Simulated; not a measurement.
Geometry relaxation, with input and output: Si$_{2}$NH$_{7}$OF$_{4}$ (part 1 of 2)

Si$_{2}$NH$_{7}$OF$_{4}$, computed with RKS PBE0-D4/def2-SVP.

The input holds or restrains some coordinates. Figures and captions count atoms from 1; the log counts them from 0 in places.

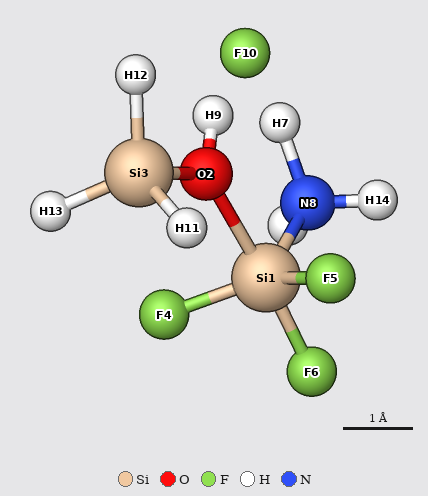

**Figure 1.** The input geometry (ball-and-stick view, seen at a tilt; atoms are numbered from 1 in the order of the input).

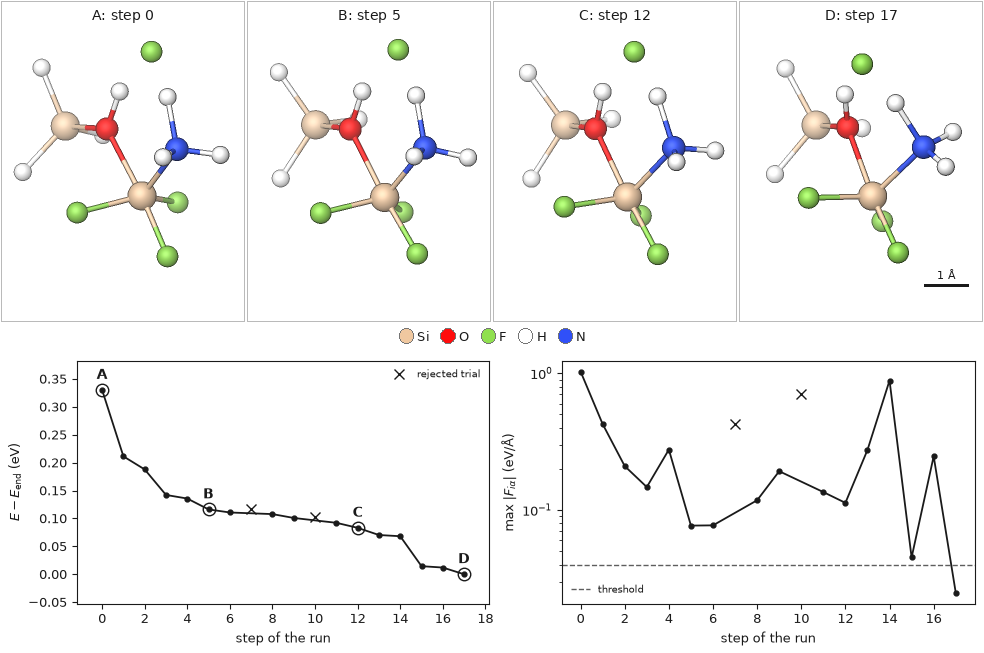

**Figure 2.** Frames of the restrained relaxation (ball-and-stick view, seen at a tilt) above the curves, on which the letters mark them (the first geometry is step 0 here and step 1 in the log).

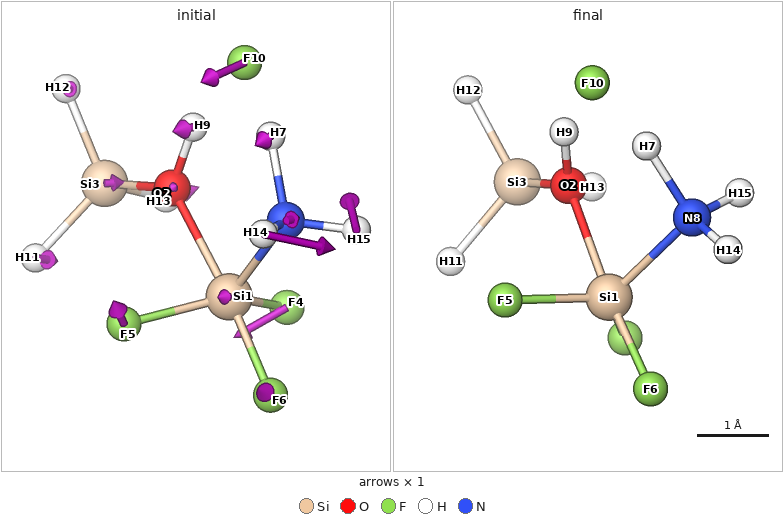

**Figure 3.** Before (left) and after (right) the restrained relaxation, at one scale (ball-and-stick view, seen at a tilt). The pink arrows give the displacements, at true length. Over 17 geometry steps the energy falls by 0.330 eV. The largest force component left free by the constraints goes from 1 to 0.025 eV/Å. The line search rejected the trial steps at points 7, 10 (counted from 0) and went back. H14 moves most after the best rigid fit: 1.15 Å. Largest moves by element: H 1.15 Å, F 0.94 Å, N 0.33 Å, Si 0.31 Å, O 0.11 Å. Among the contacts that change: O2–Si3 1.671 → 1.711 Å, Si3–H11 1.456 → 1.484 Å, Si3–H12 1.459 → 1.487 Å, Si1–F4 1.603 → 1.627 Å. Among the angles that change: F4–Si1–F5 133.0° → 118.9°, H7–N8–H14 106.8° → 116.4°, F4–Si1–N8 113.0° → 121.1°. (Atoms are counted from 1 in the order of the input.)

The input that produced these results follows, with the program's output.

Input file:
```yaml
crystal:
  periodic: [false, false, false]
  atoms:
    - {symbol: Si, position_ang: [-0.828800, 0.542600, 0.752800]}
    - {symbol: O, position_ang: [0.270800, -0.038500, -0.735600]}
    - {symbol: Si, position_ang: [0.080300, 0.282100, -2.364300]}
    - {symbol: F, position_ang: [-1.989900, -0.323400, 0.066300]}
    - {symbol: F, position_ang: [-0.228300, 1.997500, 0.452300]}
    - {symbol: F, position_ang: [-1.847600, 1.127100, 1.876700]}
    - {symbol: H, position_ang: [1.078300, -1.068200, 1.282200]}
    - {symbol: N, position_ang: [0.196000, -0.420900, 1.874200]}
    - {symbol: H, position_ang: [0.986200, -0.688500, -0.457500]}
    - {symbol: F, position_ang: [1.816700, -1.554100, 0.488900]}
    - {symbol: H, position_ang: [-0.177800, 1.712600, -2.451000]}
    - {symbol: H, position_ang: [1.374500, -0.128600, -2.899500]}
    - {symbol: H, position_ang: [-1.037600, -0.531100, -2.831500]}
    - {symbol: H, position_ang: [0.669400, 0.175300, 2.544700]}
    - {symbol: H, position_ang: [-0.362300, -1.084100, 2.401200]}
basis:
  gaussian: {orbitals: def2-SVP}
hamiltonian: {xc: pbe0, dispersion: d4}
relax: {f_tol: 0.04, max_steps: 150, escape_saddle: false, constraints: [{distance: [0, 7]}, {distance: [6, 9]}, {distance: [1, 8]}, {distance: [0, 1]}, {distance: [6, 7]}, {distance: [8, 9]}]}
```

Command:
```bash
dft run in.yaml --threads 4 --pin off --events-out ev --progress --plain --max-ram 66560MiB --backend cuda --devices 0, --max-vram 37GiB
```

The program's output:
```
Functional definition: PBE0
  name "PBE0"
  cite "Adamo & Barone, J. Chem. Phys. 110, 6158 (1999) doi:10.1063/1.478522"
  cite "Perdew, Burke & Ernzerhof, Phys. Rev. Lett. 77, 3865 (1996) doi:10.1103/PhysRevLett.77.3865"
  parent pbe
  parameter a = 0.25
  parameter kappa = 0.804
  parameter beta = 0.06672455060314922
  exchange = (1 - a)*pbe_x(kappa = kappa, mu = beta*pi^2/3) + a*exact_x
  correlation = pbe_c(beta = beta)
1571 factors; integrals over basis functions are off by at most 6.1e-4 eV
mean field evaluation 1: about -30234.8109 eV, gradient 7.4e1 eV
mean field evaluation 2: about -30230.5644 eV, gradient 9.0e1 eV
mean field evaluation 4: about -30243.5492 eV, gradient 2.5e0 eV
mean field evaluation 8: about -30243.5785 eV, gradient 1.3e-1 eV
mean field evaluation 16: about -30243.5786 eV, gradient 9.5e-6 eV
mean field -30243.57856433 eV, -1111.4310124052 hartree, gradient 9.4e-6 eV, S^2 0.000000; 0 other end points of the search recorded, 0 dependent functions left out
the calculation of the forces begins
reference -30243.57859248 eV, -1111.4310134397 hartree; 43, 43 occupied and 112, 112 virtual orbitals, 1571 factors
relax step   1: F+E_penalty+E_count = -30243.89022488 eV  Δ(F+E_penalty+E_count) = +0.000e0 eV  max|allowed force component| = 1.030e0 eV/Å  Δτ_max = 0.0000 Å  (27 SCF iters, accepted)
  distance Si 0 - N 7 held at 1.798912 Å   reaction = +1.6350e-1 eV/Å
  distance H 6 - F 9 held at 1.187711 Å   reaction = +9.5967e-1 eV/Å
  distance O 1 - H 8 held at 1.005802 Å   reaction = -6.6214e-2 eV/Å
  distance Si 0 - O 1 held at 1.939622 Å   reaction = +4.4588e-1 eV/Å
  distance H 6 - N 7 held at 1.244152 Å   reaction = +3.1887e-1 eV/Å
  distance H 8 - F 9 held at 1.527962 Å   reaction = +8.8129e-1 eV/Å
these checks for a lower state are left out or cut short: starts, cluster_reference, orbital_swaps, neighbouring_geometries, increment
1571 factors; integrals over basis functions are off by at most 6.5e-4 eV
mean field -30243.69875674 eV, -1111.4354293948 hartree, gradient 1.6e-5 eV, S^2 0.000000; 0 other end points of the search recorded, 0 dependent functions left out
[... from here on the field's lines of each further geometry are left out, up to the last ...]
relax step   2: F+E_penalty+E_count = -30244.00913571 eV  Δ(F+E_penalty+E_count) = -1.189e-1 eV  max|allowed force component| = 4.253e-1 eV/Å  Δτ_max = 0.0797 Å  (29 SCF iters, accepted)
relax step   3: F+E_penalty+E_count = -30244.03260764 eV  Δ(F+E_penalty+E_count) = -2.347e-2 eV  max|allowed force component| = 2.097e-1 eV/Å  Δτ_max = 0.0365 Å  (29 SCF iters, accepted)
relax step   4: F+E_penalty+E_count = -30244.07827283 eV  Δ(F+E_penalty+E_count) = -4.567e-2 eV  max|allowed force component| = 1.474e-1 eV/Å  Δτ_max = 0.2000 Å  (29 SCF iters, accepted)
relax step   5: F+E_penalty+E_count = -30244.08474484 eV  Δ(F+E_penalty+E_count) = -6.472e-3 eV  max|allowed force component| = 2.767e-1 eV/Å  Δτ_max = 0.1488 Å  (27 SCF iters, accepted)
relax step   6: F+E_penalty+E_count = -30244.10422998 eV  Δ(F+E_penalty+E_count) = -1.949e-2 eV  max|allowed force component| = 7.703e-2 eV/Å  Δτ_max = 0.2000 Å  (27 SCF iters, accepted)
relax step   7: F+E_penalty+E_count = -30244.10971238 eV  Δ(F+E_penalty+E_count) = -5.482e-3 eV  max|allowed force component| = 7.735e-2 eV/Å  Δτ_max = 0.0887 Å  (27 SCF iters, accepted)
relax step   8: F+E_penalty+E_count = -30244.10273021 eV  Δ(F+E_penalty+E_count) = +6.982e-3 eV  max|allowed force component| = 4.278e-1 eV/Å  Δτ_max = 0.1695 Å  (27 SCF iters, rejected (line search))
relax step   9: F+E_penalty+E_count = -30244.11260817 eV  Δ(F+E_penalty+E_count) = -2.896e-3 eV  max|allowed force component| = 1.180e-1 eV/Å  Δτ_max = 0.0847 Å  (28 SCF iters, accepted)
relax step  10: F+E_penalty+E_count = -30244.11952468 eV  Δ(F+E_penalty+E_count) = -6.917e-3 eV  max|allowed force component| = 1.924e-1 eV/Å  Δτ_max = 0.0972 Å  (28 SCF iters, accepted)
relax step  11: F+E_penalty+E_count = -30244.11748595 eV  Δ(F+E_penalty+E_count) = +2.039e-3 eV  max|allowed force component| = 7.088e-1 eV/Å  Δτ_max = 0.1463 Å  (27 SCF iters, rejected (line search))
relax step  12: F+E_penalty+E_count = -30244.12820959 eV  Δ(F+E_penalty+E_count) = -8.685e-3 eV  max|allowed force component| = 1.355e-1 eV/Å  Δτ_max = 0.0731 Å  (28 SCF iters, accepted)
relax step  13: F+E_penalty+E_count = -30244.13720217 eV  Δ(F+E_penalty+E_count) = -8.993e-3 eV  max|allowed force component| = 1.130e-1 eV/Å  Δτ_max = 0.0727 Å  (28 SCF iters, accepted)
relax step  14: F+E_penalty+E_count = -30244.15007426 eV  Δ(F+E_penalty+E_count) = -1.287e-2 eV  max|allowed force component| = 2.751e-1 eV/Å  Δτ_max = 0.1104 Å  (28 SCF iters, accepted)
relax step  15: F+E_penalty+E_count = -30244.15224483 eV  Δ(F+E_penalty+E_count) = -2.171e-3 eV  max|allowed force component| = 8.852e-1 eV/Å  Δτ_max = 0.1654 Å  (27 SCF iters, accepted)
relax step  16: F+E_penalty+E_count = -30244.20590630 eV  Δ(F+E_penalty+E_count) = -5.366e-2 eV  max|allowed force component| = 4.504e-2 eV/Å  Δτ_max = 0.2000 Å  (27 SCF iters, accepted)
relax step  17: F+E_penalty+E_count = -30244.20836743 eV  Δ(F+E_penalty+E_count) = -2.461e-3 eV  max|allowed force component| = 2.475e-1 eV/Å  Δτ_max = 0.2014 Å  (27 SCF iters, accepted)
the calculation of the forces begins
reference -30243.90527492 eV, -1111.4430187981 hartree; 43, 43 occupied and 112, 112 virtual orbitals, 1571 factors
relax step  18: F+E_penalty+E_count = -30244.22035192 eV  Δ(F+E_penalty+E_count) = -1.198e-2 eV  max|allowed force component| = 2.491e-2 eV/Å  Δτ_max = 0.0661 Å  (28 SCF iters, accepted)
  distance Si 0 - N 7 held at 1.798912 Å   reaction = -1.7135e-1 eV/Å
  distance H 6 - F 9 held at 1.187711 Å   reaction = +7.7905e-1 eV/Å
  distance O 1 - H 8 held at 1.005802 Å   reaction = -5.7128e-1 eV/Å
  distance Si 0 - O 1 held at 1.939622 Å   reaction = +5.7041e-2 eV/Å
  distance H 6 - N 7 held at 1.244152 Å   reaction = -3.4662e-1 eV/Å
  distance H 8 - F 9 held at 1.527962 Å   reaction = +4.9406e-1 eV/Å
1571 factors; integrals over basis functions are off by at most 6.8e-4 eV
mean field -30243.90524624 eV, -1111.4430177441 hartree, gradient 1.7e-5 eV, S^2 0.000000; 1 other end points of the search recorded, 0 dependent functions left out
the calculation of the forces begins
reference -30243.90527492 eV, -1111.4430187981 hartree; 43, 43 occupied and 112, 112 virtual orbitals, 1571 factors
Total energy: -30244.22038060 eV, -1111.4545987182 hartree
Atom 0 at    -0.650697     0.728095     0.828994 Å, force    -0.056454     0.098739    -0.141544 eV/Å
Atom 1 at     0.301981    -0.091809    -0.648266 Å, force    -0.547488     0.149210    -0.120365 eV/Å
Atom 2 at    -0.103214     0.018024    -2.307331 Å, force     0.007295     0.016350    -0.010790 eV/Å
Atom 3 at    -1.935638     0.542067    -0.151844 Å, force     0.001885     0.018226     0.004082 eV/Å
Atom 4 at     0.310553     2.003052     0.619339 Å, force    -0.015423    -0.003176     0.012528 eV/Å
Atom 5 at    -1.486883     1.314419     2.102309 Å, force     0.005236     0.007197     0.013726 eV/Å
Atom 6 at     1.217616    -0.746737     1.422466 Å, force     0.978979    -0.014005    -0.536050 eV/Å
Atom 7 at     0.021300    -0.661229     1.753269 Å, force    -0.265983    -0.094439     0.188278 eV/Å
Atom 8 at     1.221013    -0.355919    -0.336397 Å, force     0.858934    -0.272463     0.524742 eV/Å
Atom 9 at     2.204261    -0.759366     0.761383 Å, force    -0.960472     0.129980     0.078027 eV/Å
Atom 10 at    -0.561223     1.399949    -2.593396 Å, force     0.003392     0.000432    -0.005838 eV/Å
Atom 11 at     1.154539    -0.298734    -3.034158 Å, force    -0.002767    -0.008494    -0.007620 eV/Å
Atom 12 at    -1.158330    -0.981323    -2.610456 Å, force    -0.000351    -0.010104    -0.000958 eV/Å
Atom 13 at    -0.167059    -0.558138     2.750746 Å, force     0.001511    -0.011301    -0.001221 eV/Å
Atom 14 at    -0.368321    -1.552553     1.443241 Å, force    -0.008294    -0.006152     0.003003 eV/Å
Dipole moment:    -0.261306    -0.643103    -0.193205 e Å
```

Trajectory as extended XYZ (Å, eV, eV/Å), 18 frames, from step=1 to step=18:
```
15
Properties=species:S:1:pos:R:3:forces:R:3 step=1 energy=-30243.89022
Si   -0.8288    0.5426    0.7528    0.0032  -0.0056   0.4529
O     0.2708   -0.0385   -0.7356   -0.3182   0.1438   1.3535
Si    0.0803    0.2821   -2.3643    0.0325  -0.0807  -0.2645
F    -1.9899   -0.3234    0.0663   -0.2898  -0.3942  -0.6771
F    -0.2283    1.9975    0.4523    0.3888   0.5002  -0.4748
F    -1.8476    1.1271    1.8767   -0.2433   0.0738   0.6047
H     1.0783   -1.0682    1.2822    0.5419  -0.3444  -0.6959
N     0.1960   -0.4209    1.8742    0.3311  -0.2366  -0.3760
H     0.9862   -0.6885   -0.4575    0.7253  -0.7296   0.6720
F     1.8167   -1.5541    0.4889   -0.7887   0.6473   0.0738
H    -0.1778    1.7126   -2.4510   -0.1377   0.5457  -0.2228
H     1.3745   -0.1286   -2.8995    0.3855  -0.0707  -0.5081
H    -1.0376   -0.5311   -2.8315   -0.3777  -0.2168  -0.4135
H     0.6694    0.1753    2.5447    0.0104   0.2428   0.2545
H    -0.3623   -1.0841    2.4012   -0.2633  -0.0750   0.2212
15
Properties=species:S:1:pos:R:3:forces:R:3 step=2 energy=-30244.00914
Si   -0.8370    0.5530    0.7788   -0.0392   0.0342   0.2434
O     0.2722   -0.0362   -0.6992   -0.2486   0.2262   0.3511
Si    0.0868    0.2697   -2.3524   -0.0108   0.0181  -0.4253
F    -1.9836   -0.3160    0.0527   -0.2200  -0.0808  -0.3381
F    -0.2163    2.0042    0.4606    0.0858   0.2681  -0.2431
F    -1.8527    1.1242    1.9212   -0.0255  -0.0372   0.2431
H     1.0805   -1.0733    1.2812    0.6127  -0.4142  -0.6072
N     0.1991   -0.4268    1.8754    0.1287  -0.1229   0.0248
H     0.9839   -0.6869   -0.4134    0.7751  -0.7532   0.5440
F     1.8305   -1.5678    0.5043   -0.8935   0.7301   0.0950
H    -0.1936    1.7136   -2.5013   -0.0323   0.1200   0.0046
H     1.3739   -0.1160   -2.9782    0.0631  -0.0052  -0.0503
H    -1.0327   -0.5351   -2.8923   -0.0689  -0.0764  -0.0398
H     0.6625    0.1756    2.5558   -0.0383   0.0708   0.0986
H    -0.3737   -1.0824    2.4069   -0.0883   0.0225   0.0992
15
Properties=species:S:1:pos:R:3:forces:R:3 step=3 energy=-30244.03261
Si   -0.8344    0.5602    0.7845   -0.0705   0.0605   0.0656
O     0.2805   -0.0304   -0.6887   -0.2594   0.2730  -0.0539
Si    0.0858    0.2631   -2.3574   -0.0306   0.0341  -0.2097
F    -1.9856   -0.2913    0.0283   -0.0907   0.1307  -0.1310
F    -0.2092    2.0158    0.4621   -0.0961   0.0636  -0.1204
F    -1.8386    1.1110    1.9521    0.0384  -0.0531   0.0475
H     1.0810   -1.0808    1.2815    0.6276  -0.4238  -0.5877
N     0.1987   -0.4324    1.8723    0.0661  -0.0995   0.2262
H     0.9905   -0.6839   -0.4048    0.7636  -0.7420   0.5218
F     1.8347   -1.5731    0.5068   -0.9033   0.7336   0.1095
H    -0.2147    1.7117   -2.5074   -0.0089  -0.0464   0.0248
H     1.3777   -0.1043   -2.9988   -0.0257   0.0155   0.0411
H    -1.0273   -0.5632   -2.8992    0.0390   0.0026   0.0397
H     0.6502    0.1736    2.5617   -0.0416  -0.0014   0.0076
H    -0.3893   -1.0763    2.4069   -0.0079   0.0526   0.0191
15
Properties=species:S:1:pos:R:3:forces:R:3 step=4 energy=-30244.07827
Si   -0.8109    0.5767    0.7923   -0.3986   0.3378  -0.3550
O     0.3157   -0.0151   -0.6715   -0.2981   0.2814  -0.1518
Si    0.0811    0.2428   -2.3531   -0.0621   0.0334   0.0556
F    -2.0078   -0.1153   -0.0639    0.1288   0.1123   0.0652
F    -0.2515    2.0549    0.4441   -0.0385  -0.0969   0.0208
F    -1.7838    1.0649    2.0184    0.0687  -0.0667  -0.0235
H     1.0796   -1.1156    1.2792    0.6434  -0.4515  -0.5858
N     0.2018   -0.4549    1.8630    0.0655  -0.0849   0.2174
H     1.0226   -0.6745   -0.3938    0.7162  -0.7338   0.4847
F     1.8358   -1.6048    0.5049   -0.8880   0.7520   0.1484
H    -0.3139    1.6683   -2.5061    0.0003  -0.0693   0.0124
H     1.3903   -0.0450   -2.9995   -0.0205   0.0107   0.0395
H    -0.9768   -0.6667   -2.8714    0.0529   0.0097   0.0338
H     0.6404    0.1500    2.5625    0.0082  -0.0237   0.0085
H    -0.4227   -1.0659    2.3947    0.0218  -0.0104   0.0299
```

Time and hardware: the PBE0-D4/def2-SVP run behind this (15 atoms in its input) took 47 s (wall time) on one NVIDIA H100 GPU, with 4 threads of AMD EPYC 7R13. The host and GPU were shared, so the time is rough. The program was a development build.
